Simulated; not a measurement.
# Monolayer TiS2: simulated STM

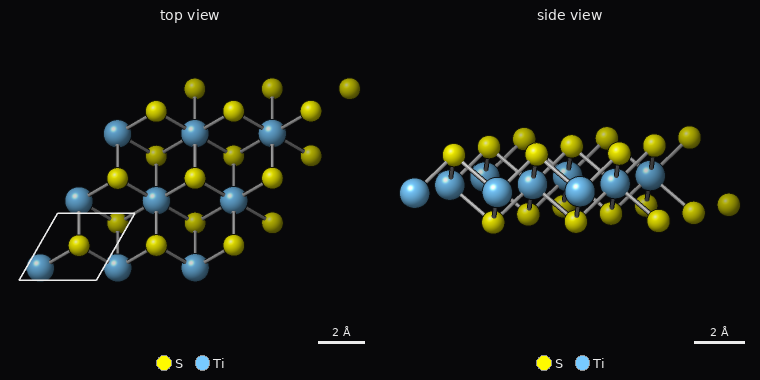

The relaxed structure from above and from the side.

The calculation used DFT PBE+D3(BJ), scalar-relativistic, plane waves, PAW. Cutoff 420 eV, 30 × 30 k-points, Gaussian smearing 0.05 eV, dipole correction. No spin polarisation. No Hubbard term, so a correlated insulator may come out metallic. The run warns that the functional's potential is rough in the thin density of the vacuum, where the tip is; weak contrasts and barriers may feel it.

The STM signal is simulated in the Tersoff–Hamann approximation. Bias windows are sharp sums over the levels of the k mesh.

```
CELL_PARAMETERS angstrom
3.36718 0.00605 0.00000
1.67829 2.91912 0.00000
0.00000 0.00000 20.86543
ATOMIC_POSITIONS crystal
S 0.85106 0.85106 0.43134
Ti 0.18439 0.18439 0.50000
S 0.51772 0.51772 0.56866
```

Part 1: One image

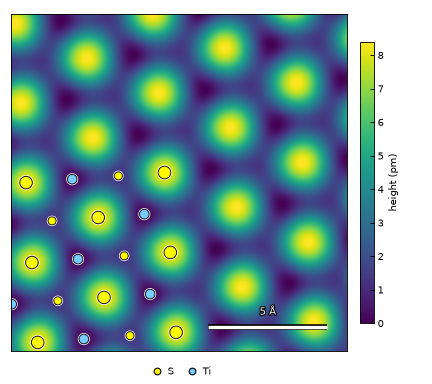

Constant-current image at a set point of 2.1 × 10⁻⁷ e/Å³ of this surface, sample bias −1.00 V. The atoms seen from above are drawn over one corner (deeper ones smaller).

> Assign the bright and dark features to the surface structure.

The brightest spots lie over the top S atoms; the darkest points are over the Ti atoms 1.4 Å below the top plane. The corrugation is 8 pm at a mean tip height of 4.5 Å. So weak a contrast (8 pm) depends on the k-mesh and on the tip.

Part 2: Approach curves

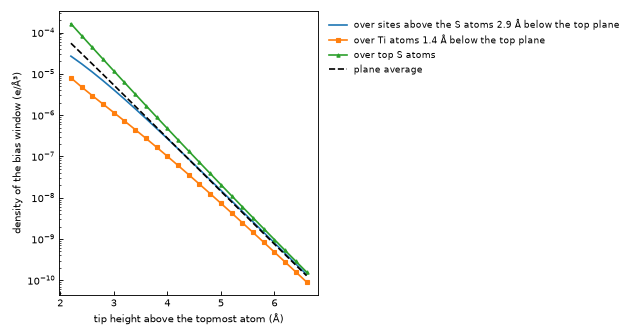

Approach curves over this surface at a sample bias of +0.25 V.

> How fast does the current decay, and what apparent barrier height does that imply?

Near 4 Å the plane average falls as exp(−2.97 z/Å), a factor of 19 per ångström, which gives an apparent barrier of 8.4 eV (0.952 eV Å² times the slope squared). The vacuum level lies 5.73 eV above zero bias. The upper edge of the window lies 5.48 eV under it. The apparent barrier is well above 5.48 eV. The value exceeds even the 5.73 eV between the vacuum level and the deepest states of the window, so their depth alone doesn't explain it. States away from the zone centre decay faster, since their momentum along the surface adds to the barrier, and that may account for the rest.

Part 3: States by depth

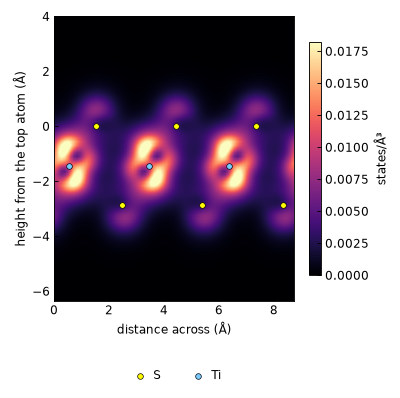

Density of all states between +0.25 and +0.50 eV (zero: the Fermi level) of this surface: side view, averaged along the second cell vector.

The picture shows the smooth PAW orbitals' density alone, which lacks about 29 % of these states' charge, near the nuclei; the shares below count all of it.

> How is this energy window spread over the atomic planes?

The window holds 0.39 states per cell. Shares by plane (space cut midway between planes), top to bottom: S 21 %, Ti 57 %, S 21 %; the outer planes' shares include the vacuum, and density in a gap between layers is shared out between the planes on either side.

Cost: 3 timed runs behind this (inputs of 3 atoms) took 17 s to 3.4 min of wall time each, on one thread of Arm Neoverse V1. Among them: PBE+D3(BJ) relaxation, 17 s. Launch command: `dft run input.yaml --threads 1 --pin off --max-ram 2211MiB --backend cpu --events-out ev --progress --plain --runs-dir out`. The hosts were shared, and the program was a development build.
